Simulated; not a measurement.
## LuP (Fm-3m): heat capacity C_V against temperature, fitted and tested on a withheld row

System: LuP (Fm-3m), 1 Lu and 1 P in the cell. Cell as run: a = 3.812, b = 3.812, c = 3.812 Å, angles 60.0, 60.0, 60.0°, 2 atoms. From the study “LuP (Fm-3m): phonons and vibrational spectra”.

Method: DFT LDA, scalar-relativistic, plane waves, PAW. Settings shared by all rows: cutoff 420 eV, 12×12×12 k-mesh, 4×4×4 q-mesh, Methfessel-Paxton occupations, smearing width 0.15 eV. Spin-orbit coupling is left out, which can matter for the heavy elements here. These are harmonic frequencies at zero temperature: anharmonic shifts, linewidths and thermal expansion are left out.

Harmonic thermodynamic functions per atom, from the density of states. Interpolated from a 4×4×4 q mesh.

Results; the value marked ? is withheld:

```
temperature (K)  heat capacity C_V (J/mol-atom/K)
              0                              0.00
             50                              6.34
            100                             13.51
            200                             20.48
            300                                 ?
            400                             23.65
            500                             24.10
            600                             24.35
            700                             24.51
            800                             24.61
            900                             24.68
           1000                             24.73
```

Q: Fit the rows given and predict the heat capacity C_V at temperature = 300 K.

**Law.** At high temperature the harmonic heat capacity approaches 3R as C_V = 3R (1 − Θ²/20T² + b/T⁴), a parabola in 1/T², with Θ the second-moment Debye temperature. Only rows above 0.85 × 3R are used. In symbols, C_V = c0 + c1 w + c2 w², w = 10⁴/T², with heat capacity C_V in J/mol-atom/K.

**Fit.** Least squares on 7 rows gives c0 = 24.9493, c1 = -22.0522 and c2 = 20.2175.

```
temperature (K)         w  computed     fit  computed − fit
            400    0.0625     23.65  23.650           0.000
            500      0.04     24.10  24.100           0.000
            600  0.027778     24.35  24.352          -0.002
            700  0.020408     24.51  24.508           0.002
            800  0.015625     24.61  24.610           0.000
            900  0.012346     24.68  24.680           0.000
           1000      0.01     24.73  24.731          -0.001
```

The intercept, 24.95, stands against 3R = 24.94 J/(mol K). From the linear term, Θ = √(−20 × 10⁴ c1 / c0) = 420 K.

**Prediction.** At temperature = 300 K, w = 0.11111, so the law predicts 22.749 J/mol-atom/K. The computed value is 22.74 J/mol-atom/K, 0.009 below the prediction (under 0.1 % of it). The row lies beyond the fitted rows, so this is an extrapolation. The miss is 6.7 times the rms residual of the fit, 0.001.

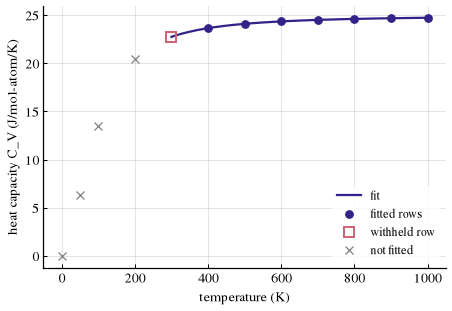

The rows, the fitted law and the withheld row.

Measured cost: 11 min on 4 threads of Arm Neoverse N1, shared host (DFPT phonons, LDA, LuP, 2 atoms, k-mesh 12×12×12, cutoff 420 eV, q-mesh 4×4×4).

[Logs are printed without paths, hosts, clocks, repeated set-up lines and the standing remarks that a program may print on its own settings, such as how far it seeks lower states.]

[Hosts, paths, dates, database ids (printed as entryN), source tags and the programs' standing remarks are cut or masked in the printed files.]
